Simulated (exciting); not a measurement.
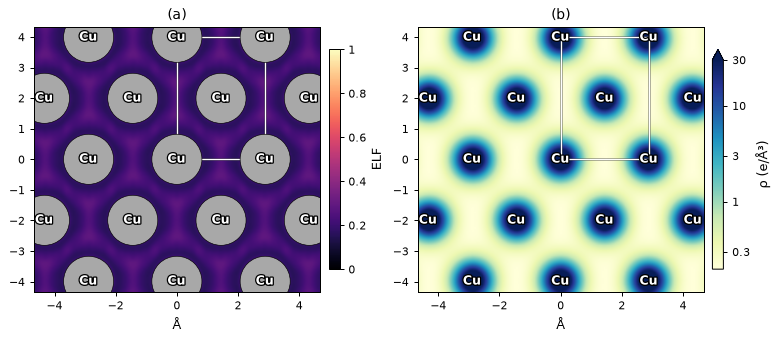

Figure. Cu. (a) electron localisation function; (b) total electron density on the (101) plane of the conventional cell. Grey discs cover the atomic cores in the ELF map.

Space group I4/mmm; a structure from a database of computed crystals, not necessarily the ambient phase.

These are results of Kohn-Sham DFT of a periodic cell, PBE, all-electron LAPW+lo, shipped species files in exciting sodium, not measurements.

The calculation treats all electrons.

**What do the fields say about this system?**

The section cuts through Cu sites.
Cu–Cu (2.46 Å): the density is about 0.31 e/Å³ at the midpoint; the ELF is about 0.25 at the midpoint: no localised pair shows between them.
Between the atoms the lowest density in this plane is 0.2 e/Å³.

Cost: the PBE single point behind this took 74 s of wall time on one thread of Arm Neoverse V1. The command was `OMP_NUM_THREADS=1 exciting_smp`. The host was shared with other jobs.
